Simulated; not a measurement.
## One crystal, many levels of theory: In2O3 (R-3c)

What gap does each level of theory give for In2O3 (R-3c), and in what time?

Method: density functionals, hybrids and G0W0, plane waves, PAW.

**What was measured.**

- Gap 3.08 eV: optical gap from linear extrapolation of the absorption edge; UV-visible absorption, Tauc-type extrapolation; powder (hydrothermally grown microspheres, annealed at 400 C) (“Fabrication and performance enhancement of an In2O3/BiVO4 heterojunction for N-butanol gas sensing applications”, 2024, pmc:11650617).

Most raw output is cut from this account.

In doubt: masses and optical values from hybrid runs of this build are listed as unsure (step 8), which bears on the screening that GW takes from such a start.

## 1. The starting structure

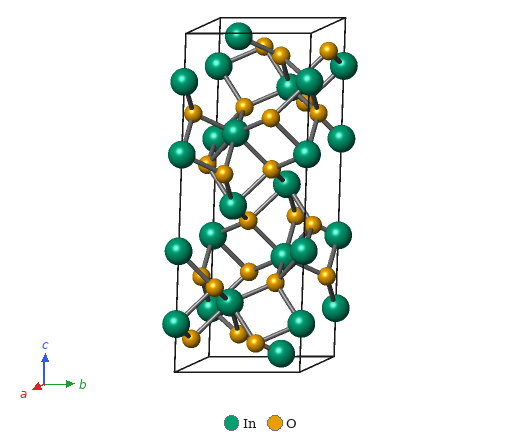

The starting structure, seen slightly off an axis (indium teal, oxygen orange). This picture shows the conventional cell, with its axes. Some periodic images of atoms are drawn too.

As a file:

```cif
data_structure
_symmetry_space_group_name_H-M 'P 1'
_symmetry_Int_Tables_number 1
_cell_length_a 5.7818
_cell_length_b 5.7818
_cell_length_c 5.7818
_cell_angle_alpha 56.655
_cell_angle_beta 56.655
_cell_angle_gamma 56.655
_cell_volume 126.11
loop_
_atom_site_label
_atom_site_type_symbol
_atom_site_fract_x
_atom_site_fract_y
_atom_site_fract_z
_atom_site_occupancy
In1 In 0.35731 0.35731 0.35731 1
In2 In 0.14269 0.14269 0.14269 1
In3 In 0.64269 0.64269 0.64269 1
In4 In 0.85731 0.85731 0.85731 1
O5 O 0.54800 0.95200 0.25000 1
O6 O 0.25000 0.54800 0.95200 1
O7 O 0.95200 0.25000 0.54800 1
O8 O 0.45200 0.04800 0.75000 1
O9 O 0.75000 0.45200 0.04800 1
O10 O 0.04800 0.75000 0.45200 1
```

The cell and positions come from the Crystallography Open Database and are kept as given unless a step says otherwise. This is not the form that In2O3 usually takes at ambient conditions. The default PAW set here is soft_2. Its files were made with PBE.

## 2. LDA on the 6×6×6 mesh

Levels along a band path and on the mesh show where this functional puts the band edges.

This step: DFT, LDA, plane waves, PAW.

File input.yaml:

```yaml
crystal:
  lattice:
    - [2.7435, 1.5839604635, 4.8366666667]
    - [-2.7435, 1.5839604635, 4.8366666667]
    - [0.0, -3.167920927, 4.8366666667]
  atoms:
    - { symbol: In, position: [0.35731, 0.35731, 0.35731] }
    - { symbol: In, position: [0.14269, 0.14269, 0.14269] }
    - { symbol: In, position: [0.64269, 0.64269, 0.64269] }
    - { symbol: In, position: [0.85731, 0.85731, 0.85731] }
    - { symbol: O, position: [0.548, 0.952, 0.25] }
    - { symbol: O, position: [0.25, 0.548, 0.952] }
    - { symbol: O, position: [0.952, 0.25, 0.548] }
    - { symbol: O, position: [0.452, 0.048, 0.75] }
    - { symbol: O, position: [0.75, 0.452, 0.048] }
    - { symbol: O, position: [0.048, 0.75, 0.452] }
kpoints:
  mp_grid: { grid: [6, 6, 6] }
  band_path:
    path:
      - [[0.0, 0.0, 0.0], [0.5, 0.5, 0.5], [0.76183349, 0.23816651, 0.5]]
      - [[0.5, -0.23816651, 0.23816651], [0.5, 0.0, 0.0], [0.0, 0.0, 0.0], [0.36908326, -0.36908326, 0.0]]
      - [[0.63091674, 0.0, 0.36908326], [0.5, 0.0, 0.5], [0.0, 0.0, 0.0]]
    npoints: 10
hamiltonian:
  xc: lda
scf:
  occupations: { method: fermi_dirac, width: 0.02 }
  n_extra_bands: 7
output:
  eigenvalues: true
  forces: true
  stress: true
  write_density: true
  write_potential: true
  elf: true
  volumetric_format: npy
```

The run is started by

```console
> dft run input.yaml --threads 3 --pin off --max-ram 64512MiB --backend cuda --events-out ev --progress --plain --runs-dir out --devices 1 --max-vram 24GiB  # rebuilt from the run's record
```

Elapsed: 6.1 s, on 1 × NVIDIA H100 80GB HBM3 (shared by 3 runs) with 3 threads of AMD EPYC 7R13 (Zen 3), shared host; peak memory 0.99 GiB.

Numbers from this step:

```
pressure             : -3.199 GPa
filled bands         : 44
gap                  : 1.176 eV
valence top at       : k = (0.300, 0.000, 0.000)
conduction bottom at : Γ
least direct gap     : 1.224 eV
```

Over mesh and path the gap is 1.176 eV, from k = (0.300, 0.000, 0.000) to k = Γ. The least direct gap found is 1.224 eV, at k = Γ. On the 6×6×6 mesh alone the same run gives 1.177 eV, so that mesh misses an edge of LDA: 1.177 − 1.176 = +0.001 eV.

## 3. LDA+SOC on the 6×6×6 mesh

This run has two-component orbitals with spin-orbit coupling.

This step: DFT, LDA with spin-orbit coupling, plane waves, PAW.

input.yaml, the sections that differ from step 2:

```yaml
kpoints:
  mp_grid: { grid: [6, 6, 6] }
  band_path:
    path:
      - [0.0, 0.0, 0.0]
      - [0.5, 0.5, 0.5]
      - [0.76183349, 0.23816651, 0.5]
      - [0.5, -0.23816651, 0.23816651]
      - [0.5, 0.0, 0.0]
      - [0.36908326, -0.36908326, 0.0]
      - [0.63091674, 0.0, 0.36908326]
      - [0.5, 0.0, 0.5]
      - [0.3, 0.0, 0.0]
    npoints: 1
scf:
  occupations: { method: fermi_dirac, width: 0.02 }
  n_extra_bands: 14
magnetization:
  noncollinear: true
  spin_orbit: true
# crystal, hamiltonian, output: as in step 2
```

It took 6.2 s on 1 × NVIDIA H100 80GB HBM3 (shared by 3 runs) with 3 threads; peak memory 1.3 GiB; 11 s of CPU time.

This step gave:

```yaml
pressure: -3.257 GPa
gap: 1.178 eV
valence_top_at: k = (0.300, 0.000, 0.000)
conduction_bottom_at: Γ
least_direct_gap: 1.216 eV
```

Over mesh and listed points the gap is 1.178 eV, from k = (0.300, 0.000, 0.000) to k = Γ. The least direct gap found is 1.216 eV, at k = Γ. On the 6×6×6 mesh alone the same run gives 1.180 eV, so that mesh misses an edge of LDA+SOC: 1.180 − 1.178 = +0.002 eV. LDA+SOC against LDA: 1.178 − 1.176 = +0.002 eV, with the same mesh, set of files (read in its fully relativistic form for the spin-orbit run) and cutoff, and both edges at the same k points. The spin-orbit run sees mesh and listed points alone, so its gap is an upper bound: the coupling can move an edge off these points, and the change over the zone, its sign included where it is small, is not known.

## 4. r2SCAN on the 6×6×6 mesh

r2SCAN is a meta-GGA: it depends on the kinetic-energy density as well as on the density and its gradient.

This step: DFT, r2SCAN, plane waves, PAW.

Edit input.yaml of step 3 so:

```diff
@@ -31,9 +31,6 @@
 hamiltonian:
-  xc: lda
+  xc: r2scan
 scf:
-  occupations: { method: fermi_dirac, width: 0.02 }
-  n_extra_bands: 14
-magnetization:
-  noncollinear: true
-  spin_orbit: true
+  occupations: { method: fixed }
+  n_extra_bands: 7
 output:
@@ -42,5 +39 @@
   stress: true
-  write_density: true
-  write_potential: true
-  elf: true
-  volumetric_format: npy
```

Elapsed: 5.7 s, on 1 × NVIDIA H100 80GB HBM3 (shared by 3 runs) with 3 threads; peak memory 1.2 GiB; 6.5 s of CPU time.

Numbers from this step:

```
pressure             : 2.063 GPa
gap                  : 1.884 eV
valence top at       : k = (0.300, 0.000, 0.000)
conduction bottom at : Γ
least direct gap     : 1.912 eV
```

Over mesh and listed points the gap is 1.884 eV, from k = (0.300, 0.000, 0.000) to k = Γ. The least direct gap found is 1.912 eV, at k = Γ. On the 6×6×6 mesh alone the same run gives 1.885 eV, so that mesh misses an edge of r2SCAN: 1.885 − 1.884 = +0.001 eV. r2SCAN against LDA: 1.884 − 1.176 = +0.708 eV. The runs also differ in plane-wave cutoff (420 eV and 500 eV), so how much of this comes from the functional alone is not known.

## 5. HSE06 on the 4×4×4 mesh

HSE06 mixes in a quarter of exact exchange at short range.

This step: DFT, HSE06, plane waves, PAW.

Edit input.yaml of step 4 so:

```diff
@@ -17,3 +17,3 @@
 kpoints:
-  mp_grid: { grid: [6, 6, 6] }
+  mp_grid: { grid: [4, 4, 4] }
   band_path:
@@ -31,3 +31,3 @@
 hamiltonian:
-  xc: r2scan
+  xc: hse06
 scf:
@@ -37,3 +37 @@
   eigenvalues: true
-  forces: true
-  stress: true
```

Elapsed: 34 s, on 1 × NVIDIA H100 80GB HBM3 (shared by 3 runs) with 3 threads; peak memory 1.6 GiB; 74 s of CPU time.

Numbers from this step:

```
gap                     : 2.824 eV
valence top at          : Γ
conduction bottom at    : Γ
least direct gap        : 2.824 eV
exact-exchange fraction : 0.25
```

Over mesh and listed points the gap is 2.824 eV, direct, at k = Γ. HSE06 against LDA: 2.824 − 1.176 = +1.648 eV. The runs also differ in mesh (6×6×6 and 4×4×4), and the valence top lies at another k point, so how much of this comes from the functional alone is not known.

## 6. PBE0 on the 4×4×4 mesh

PBE0 mixes in a quarter of exact exchange at all distances.

This step: DFT, PBE0, plane waves, PAW.

Edit input.yaml of step 5 so:

```diff
@@ -31,3 +31,3 @@
 hamiltonian:
-  xc: hse06
+  xc: pbe0
 scf:
```

Wall time 26 s (1 × NVIDIA H100 80GB HBM3 (shared by 3 runs) with 3 threads); peak memory 1.6 GiB.

Numbers from this step:

```
gap                     : 3.517 eV
valence top at          : Γ
conduction bottom at    : Γ
least direct gap        : 3.517 eV
exact-exchange fraction : 0.25
```

Over mesh and listed points the gap is 3.517 eV, direct, at k = Γ. PBE0 against HSE06: 3.517 − 2.824 = +0.693 eV, with the same mesh, files and cutoff, and both edges at the same k points.

## 7. G0W0@LDA, 4×4×4 mesh, 691 empty bands, screening to 180 eV

G0W0 replaces the xc potential by a self-energy built once from the orbitals of the start. Levels are corrected in the window of bands that the input names, at points of the mesh.

This step: G0W0 on LDA, plane waves, PAW.

Edit input.yaml of step 6 so:

```diff
@@ -18,20 +18,11 @@
   mp_grid: { grid: [4, 4, 4] }
-  band_path:
-    path:
-      - [0.0, 0.0, 0.0]
-      - [0.5, 0.5, 0.5]
-      - [0.76183349, 0.23816651, 0.5]
-      - [0.5, -0.23816651, 0.23816651]
-      - [0.5, 0.0, 0.0]
-      - [0.36908326, -0.36908326, 0.0]
-      - [0.63091674, 0.0, 0.36908326]
-      - [0.5, 0.0, 0.5]
-      - [0.3, 0.0, 0.0]
-    npoints: 1
 hamiltonian:
-  xc: pbe0
+  xc: lda
 scf:
   occupations: { method: fixed }
-  n_extra_bands: 7
-output:
-  eigenvalues: true
+gw:
+  n_empty_bands: 691
+  ecut_chi: 180.0
+  qp_bands: [v3, c3]
+  qp_kpoints: band_edges
+  screening: { model: contour_deformation }
```

Run time: 37 s. Hardware: 1 × NVIDIA H100 80GB HBM3 (shared by 3 runs) with 3 threads; peak memory 2.9 GiB; 64 s of CPU time.

Numbers from this step:

```yaml
bands_summed: 735
rpa_eps_infinity_on_this_mesh_eigenvalues: 5.183, 5.319, 5.319
plane_waves_in_the_screening_matrix: 683
g0w0_gap_over_the_corrected_points: 2.456 eV
k_of_the_valence_top: 0, 0, 0.25
k_of_the_conduction_bottom: 0, 0, 0
starting_gap_on_the_mesh: 1.184 eV
z_at_the_valence_top: 0.7324
z_at_the_conduction_bottom: 0.8113
least_direct_g0w0_gap_over_the_corrected_points: 2.498 eV
```

Over all 13 irreducible mesh points the G0W0 gap is 2.456 eV, from k = (0.000, 0.000, 0.250) to k = Γ. The LDA gap of this run on the mesh is 1.184 eV. The two states that bound the G0W0 gap lie that far apart at the start, so the correction of the gap is 2.456 − 1.184 = +1.272 eV. The program marks 1 of the 78 corrected levels as in doubt (Σc rises), neither edge state among them.

## 8. G0W0@HSE06, 4×4×4 mesh, 691 empty bands, screening to 180 eV

This step: G0W0 on HSE06, plane waves, PAW.

Edit input.yaml of step 7 so:

```diff
@@ -19,3 +19,3 @@
 hamiltonian:
-  xc: lda
+  xc: hse06
 scf:
```

The job ended after 2.1 min (1 × NVIDIA H100 80GB HBM3 (shared by 3 runs) with 3 threads; peak memory 3.2 GiB; 3 min of CPU time).

This step gave:

```yaml
bands_summed: 735
rpa_eps_infinity_on_this_mesh_eigenvalues: 3.555, 3.719, 3.719
plane_waves_in_the_screening_matrix: 683
g0w0_gap_over_the_corrected_points: 3.286 eV
k_of_the_valence_top: 0, 0, 0.25
k_of_the_conduction_bottom: 0, 0, 0
starting_gap_on_the_mesh: 2.824 eV
z_at_the_valence_top: 0.7810
z_at_the_conduction_bottom: 0.8501
least_direct_g0w0_gap_over_the_corrected_points: 3.298 eV
```

Over all 13 irreducible mesh points the G0W0 gap is 3.286 eV, from k = (0.000, 0.000, 0.250) to k = Γ. The HSE06 gap of this run on the mesh is 2.824 eV. Other states bound it: the two that bound the G0W0 gap lie 2.841 eV apart in HSE06, so state for state the correction is 3.286 − 2.841 = +0.445 eV, while gap against gap it is 3.286 − 2.824 = +0.462 eV. G0W0@HSE06 against G0W0@LDA with 735 bands: 3.286 − 2.456 = +0.830 eV, with the same mesh, files and cutoffs, and both edges at the same k points.

## 9. G0W0@r2SCAN, 4×4×4 mesh, 691 empty bands, screening to 180 eV

This step: G0W0 on r2SCAN, plane waves, PAW.

Edit input.yaml of step 8 so:

```diff
@@ -19,3 +19,3 @@
 hamiltonian:
-  xc: hse06
+  xc: r2scan
 scf:
```

Run time: 40 s. Hardware: 1 × NVIDIA H100 80GB HBM3 (shared by 3 runs) with 3 threads; peak memory 3.3 GiB.

Numbers from this step:

```
bands summed                                    : 735
RPA ε∞ on this mesh (eigenvalues)               : 4.114, 4.296, 4.296
plane waves in the screening matrix             : 683
G0W0 gap over the corrected points              : 2.791 eV
k of the valence top                            : 0, 0, 0.25
k of the conduction bottom                      : 0, 0, 0
starting gap on the mesh                        : 1.893 eV
Z at the valence top                            : 0.7562
Z at the conduction bottom                      : 0.8327
least direct G0W0 gap over the corrected points : 2.829 eV
```

Over all 13 irreducible mesh points the G0W0 gap is 2.791 eV, from k = (0.000, 0.000, 0.250) to k = Γ. The r2SCAN gap of this run on the mesh is 1.893 eV. The two states that bound the G0W0 gap lie that far apart at the start, so the correction of the gap is 2.791 − 1.893 = +0.898 eV. G0W0@r2SCAN against G0W0@HSE06 with 735 bands: 2.791 − 3.286 = −0.495 eV. The runs also differ in plane-wave cutoff (420 eV and 500 eV), so how much of this comes from the start alone is not known.

(Continued in part 2 of 2.)

[Paths, hosts, dates, memory and timing lines, banners, echoed tables and standing remarks are left out of the program output.]

[Logs are printed without paths, hosts, clocks, repeated set-up lines and the standing remarks that a program may print on its own settings, such as how far it seeks lower states.]

[Runs of the session that timed out or met a known fault of the program may be left out.]

[Cells called generated may have been cut or substituted from an entry of the Crystallography Open Database or the Materials Project.]

[Hosts, paths, dates, database ids (printed as entryN), source tags and the programs' standing remarks are cut or masked in the printed files.]

[Where an RPA ε∞ is given, it is that of the G0W0 mesh and is not shown converged in it. Names of k-points follow the symmetry that the program found, which can be lower than the space group named. Band edges on a path are those of the sampled points; other points can move an edge, and change direct to indirect where valleys lie close.]

[Hybrid gaps are those of their k-mesh and are not shown converged in it.]
